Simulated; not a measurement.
# F2H4N2Ti: inputs that go wrong

Aim: try 3 inputs for F2H4N2Ti as typed, read how each ends, and find what has to change.

Method: the settings change from run to run; program: unnamed code, Gaussian basis.

**1. The molecule**

An earlier PBE0-D4 in a triple-zeta def2 set relaxation fixed the geometry.

SMILES `[NH2][Ti]([NH2])([F])[F]`, 9 atoms, charge 0, spin multiplicity 1.

Atoms are counted from 1 here; the program's logs count them from 0.

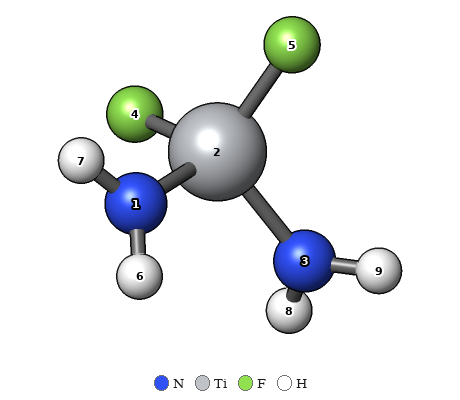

The structure; nitrogen blue, titanium light grey, fluorine green, hydrogen white; atoms are numbered from 1 in the order of the file.

**2. Attempt 1**

in.yaml

```yaml
crystal:
  periodic: [false, false, false]
  atoms:
    - {symbol: N, position_ang: [-1.242704, 0.648852, -0.680145]}
    - {symbol: Ti, position_ang: [0.418568, -0.189400, -0.486227]}
    - {symbol: N, position_ang: [0.684950, -0.398471, 1.346460]}
    - {symbol: F, position_ang: [0.372437, -1.763966, -1.290364]}
    - {symbol: F, position_ang: [1.675464, 0.842656, -1.181267]}
    - {symbol: H, position_ang: [-1.858291, 0.927585, 0.068339]}
    - {symbol: H, position_ang: [-1.641756, 0.883620, -1.579242]}
    - {symbol: H, position_ang: [0.467565, -1.240560, 1.862314]}
    - {symbol: H, position_ang: [1.212267, 0.243385, 1.923033]}
basis:
  gaussian: {orbitals: def2-mTZVPP, fitting: {mean_field: cc-pVTZ-jkfit}, point_charges: [{charge: 0.50, position_ang: [4.523, 0.524, -0.945]}]}
hamiltonian: {xc: {name: wB97M-V}}
scf: {lower_state_search: light}
output: {forces: true}
```

Run with:

```
> dft run in.yaml --threads 4 --pin off --events-out ev --progress --plain --max-ram 10444MiB
```

What it wrote:

```text
Functional definition: wB97M-V
  name "wB97M-V"
  cite "Mardirossian & Head-Gordon, J. Chem. Phys. 144, 214110 (2016) doi:10.1063/1.4952647"
  cite "Becke, J. Chem. Phys. 107, 8554 (1997) doi:10.1063/1.475007"
  cite "Vydrov & Van Voorhis, J. Chem. Phys. 133, 244103 (2010) doi:10.1063/1.3521275"
  # Of w^i u^j: cxij and so on, Table III.
  parameter omega = 0.3/bohr
  parameter cx = 0.15
  parameter cx01 = 1.007
  parameter cx10 = 0.259
  parameter css00 = 0.443
  parameter css04 = -1.437
  parameter css10 = -4.535
  parameter css20 = -3.390
  parameter css43 = 4.278
  parameter cos00 = 1.000
  parameter cos10 = 1.358
  parameter cos20 = 2.924
  parameter cos21 = -8.812
  parameter cos60 = -1.390
  parameter cos61 = 9.142
  parameter b = 6.0
  parameter c = 0.01
  gx(w, u) = 1 - cx + cx01*u + cx10*w
  gss(w, u) = css00 + css04*u^4 + css10*w + css20*w^2 + css43*w^4*u^3
  gos(w, u) = cos00 + cos10*w + (cos20 + cos21*u)*w^2 + (cos60 + cos61*u)*w^6
  exchange = spin_sum(e_x_unif_sr(omega)*gx(b97_w, b97_u_x)) + cx*exact_x_sr(omega) + exact_x_lr(omega)
  correlation = spin_sum(e_c_pw_mod_same_spin*gss(b97_w, b97_u_same))
      + integral(e_c_pw_mod_opposite_spin*gos(b97_w_opposite, b97_u_opposite)) + vv10(b, c)
Error: <dir> the basis set cc-pVTZ-JKFIT has no functions for Ti
```

Run time: 0.1 s. Hardware: 4 threads of AMD EPYC 7B13, shared host.

What is wrong: The program refused the input. The fitting set named has no entry for an element of this molecule. Cure: leave the fitting key out, or name a set that covers all elements and suits the basis.

**3. Attempt 2**

in.yaml

```yaml
crystal:
  periodic: [false, false, false]
  atoms:
    - {symbol: N, position_ang: [-1.242704, 0.648852, -0.680145]}
    - {symbol: Ti, position_ang: [0.418568, -0.189400, -0.486227]}
    - {symbol: N, position_ang: [0.684950, -0.398471, 1.346460]}
    - {symbol: F, position_ang: [0.372437, -1.763966, -1.290364]}
    - {symbol: F, position_ang: [1.675464, 0.842656, -1.181267]}
    - {symbol: H, position_ang: [-1.858291, 0.927585, 0.068339]}
    - {symbol: H, position_ang: [-1.641756, 0.883620, -1.579242]}
    - {symbol: H, position_ang: [0.467565, -1.240560, 1.862314]}
    - {symbol: H, position_ang: [1.212267, 0.243385, 1.923033]}
basis:
  gaussian: {orbitals: def2-mTZVPP, final_grid: {core_spheres: 1, valence_spheres: 1, degree: 1}}
hamiltonian: {xc: {name: wB97M-V}}
output: {forces: true}
```

Same command.

What it wrote, shortened:

```text
Functional definition: wB97M-V
  name "wB97M-V"
  cite "Mardirossian & Head-Gordon, J. Chem. Phys. 144, 214110 (2016) doi:10.1063/1.4952647"
  cite "Becke, J. Chem. Phys. 107, 8554 (1997) doi:10.1063/1.475007"
  cite "Vydrov & Van Voorhis, J. Chem. Phys. 133, 244103 (2010) doi:10.1063/1.3521275"
  # Of w^i u^j: cxij and so on, Table III.
[...]
  gx(w, u) = 1 - cx + cx01*u + cx10*w
  gss(w, u) = css00 + css04*u^4 + css10*w + css20*w^2 + css43*w^4*u^3
  gos(w, u) = cos00 + cos10*w + (cos20 + cos21*u)*w^2 + (cos60 + cos61*u)*w^6
[...]
      + integral(e_c_pw_mod_opposite_spin*gos(b97_w_opposite, b97_u_opposite)) + vv10(b, c)
1220 factors; their error is unknown
327 factors; integrals over basis functions are off by at most 6.2e-6 eV
[...]
Total energy: -31641.98830655 eV, -1162.8216225559 hartree
Atom 0 at    -1.242704     0.648852    -0.680145 Å, force    -9.749351     4.929817    -0.865089 eV/Å
Atom 1 at     0.418568    -0.189400    -0.486227 Å, force    -1.387426     1.001096    -7.034332 eV/Å
Atom 2 at     0.684950    -0.398471     1.346460 Å, force     4.199523    -2.518945    10.845821 eV/Å
Atom 3 at     0.372437    -1.763966    -1.290364 Å, force    -1.405913    -3.401148     3.380512 eV/Å
Atom 4 at     1.675464     0.842656    -1.181267 Å, force     1.696595     2.891288     3.681851 eV/Å
Atom 5 at    -1.858291     0.927585     0.068339 Å, force     4.047919    -1.794295    -5.964732 eV/Å
Atom 6 at    -1.641756     0.883620    -1.579242 Å, force     3.739185    -2.112769     6.330504 eV/Å
Atom 7 at     0.467565    -1.240560     1.862314 Å, force     0.945289     3.510879    -5.088218 eV/Å
Atom 8 at     1.212267     0.243385     1.923033 Å, force    -2.085821    -2.505925    -5.286316 eV/Å
Dipole moment:    -0.335944     0.106945     1.496691 e Å
```

It took 23 s on 4 threads of AMD EPYC 7B13, shared host; peak memory 0.53 GiB.

Diagnosis: The run converged, but a converged run isn't a right one. The integration grid is far too coarse. Its energy carries the error of the grid. To mend it, drop final_grid and take the default grid.

**4. Attempt 3**

in.yaml

```yaml
crystal:
  periodic: [false, false, false]
  atoms:
    - {symbol: N, position_ang: [-1.431935, 0.805133, -0.639063]}
    - {symbol: Ti, position_ang: [0.561960, -0.082617, -0.563891]}
    - {symbol: N, position_ang: [0.549448, -0.479733, 1.265250]}
    - {symbol: F, position_ang: [0.178325, -1.726541, -1.302124]}
    - {symbol: F, position_ang: [1.807436, 0.973076, -1.181954]}
    - {symbol: H, position_ang: [-1.923261, 0.922119, -0.005865]}
    - {symbol: H, position_ang: [-1.558519, 1.124483, -1.704533]}
    - {symbol: H, position_ang: [0.473540, -0.990476, 1.784676]}
    - {symbol: H, position_ang: [1.222977, 0.233886, 1.722751]}
basis:
  gaussian: {orbitals: def2-mTZVP}
total_charge: -1
magnetization: {spin_polarized: true, initial_magnetization: 1}
hamiltonian: {xc: {name: SVWN5}}
relax: {f_tol: 0.0001, max_steps: 3}
output: {forces: true}
```

Same command.

What it wrote:

```text
Functional definition: SVWN5
  name "SVWN5"
  cite "Dirac, Proc. Camb. Phil. Soc. 26, 376 (1930) doi:10.1017/S0305004100016108"
  cite "Slater, Phys. Rev. 81, 385 (1951) doi:10.1103/PhysRev.81.385"
  cite "Vosko, Wilk & Nusair, Can. J. Phys. 58, 1200 (1980) doi:10.1139/p80-159"
  exchange = slater_x
  correlation = vwn5_c
1080 factors; their error is unknown
mean field evaluation 1: about -31462.4343 eV, gradient 7.3e1 eV
mean field evaluation 2: about -31238.3311 eV, gradient 2.0e2 eV
mean field evaluation 4: about -31459.1968 eV, gradient 8.9e1 eV
mean field evaluation 8: about -31482.9422 eV, gradient 2.3e0 eV
mean field evaluation 16: about -31483.0428 eV, gradient 2.2e-5 eV
mean field evaluation 32: about -31482.8845 eV, gradient 3.6e0 eV
mean field evaluation 64: about -31482.7007 eV, gradient 1.5e0 eV
mean field -31483.04283398 eV, -1156.9804841759 hartree, gradient 3.2e-6 eV, S^2 0.752670; 8 other end points of the search recorded, 0 dependent functions left out
the calculation of the forces begins
reference -31483.04289431 eV, -1156.9804863929 hartree; 30, 29 occupied and 91, 92 virtual orbitals, 1080 factors
relax step   1: F+E_penalty+E_count = -31483.04283398 eV  Δ(F+E_penalty+E_count) = +0.000e0 eV  max|allowed force component| = 2.482e1 eV/Å  Δτ_max = 0.0000 Å  (326 SCF iters, accepted)
these checks for a lower state are left out or cut short: starts, cluster_reference, orbital_swaps, neighbouring_geometries, increment
1080 factors; their error is unknown
mean field evaluation 96: about -31488.9199 eV, gradient 1.2e-2 eV
mean field -31488.91993625 eV, -1157.1964637008 hartree, gradient 1.8e-6 eV, S^2 0.752249; 1 other end points of the search recorded, 0 dependent functions left out
the calculation of the forces begins
reference -31488.91999574 eV, -1157.1964658869 hartree; 30, 29 occupied and 91, 92 virtual orbitals, 1080 factors
relax step   2: F+E_penalty+E_count = -31488.91993625 eV  Δ(F+E_penalty+E_count) = -5.877e0 eV  max|allowed force component| = 2.811e0 eV/Å  Δτ_max = 0.1952 Å  (141 SCF iters, accepted)
these checks for a lower state are left out or cut short: starts, cluster_reference, orbital_swaps, neighbouring_geometries, increment
1080 factors; their error is unknown
mean field -31489.28464893 eV, -1157.2098666444 hartree, gradient 1.3e-5 eV, S^2 0.752242; 1 other end points of the search recorded, 0 dependent functions left out
the calculation of the forces begins
reference -31489.28471020 eV, -1157.2098688961 hartree; 30, 29 occupied and 91, 92 virtual orbitals, 1080 factors
relax step   3: F+E_penalty+E_count = -31489.28464893 eV  Δ(F+E_penalty+E_count) = -3.647e-1 eV  max|allowed force component| = 1.195e0 eV/Å  Δτ_max = 0.0974 Å  (66 SCF iters, accepted)
Error: geometry relaxation did not converge after 3 steps: max|allowed force component| = 1.19e0 eV/Å (threshold 1.0e-4). Raise `relax.max_steps` over both its present limit and 3, loosen `relax.f_tol`, or start from a geometry closer to equilibrium. Where this run's directory can be resumed (`checkpoint.write`), a resume goes on for up to `relax.max_steps` more
```

Wall time 8.5 s (4 threads of AMD EPYC 7B13, shared host); peak memory 0.32 GiB.

What is wrong: The run did not converge. The relaxation is allowed too few steps for its threshold. The start was also shaken off the relaxed geometry, so there is far to go. It also asks for charge -1 and multiplicity 2, another species or state than the molecule above. To mend it, raise relax.max_steps, and set charge and spin to those of the species named.

**5. Summary**

```tsv
attempt	level	ended	cause	time
1	wB97M-V/def2-mTZVPP	refused	the fitting set named has no entry for an element of this molecule	0.1 s
2	wB97M-V/def2-mTZVPP	converged	the integration grid is far too coarse	23 s
3	SVWN5/def2-mTZVP	not converged	the relaxation is allowed too few steps for its threshold	8.5 s
```

In words: 1 refused, 1 converged, 1 not converged. A refusal costs next to no computing time. The dangerous case is the input that converges on a wrong geometry, charge, spin, basis or grid: often only a look at the input shows it.
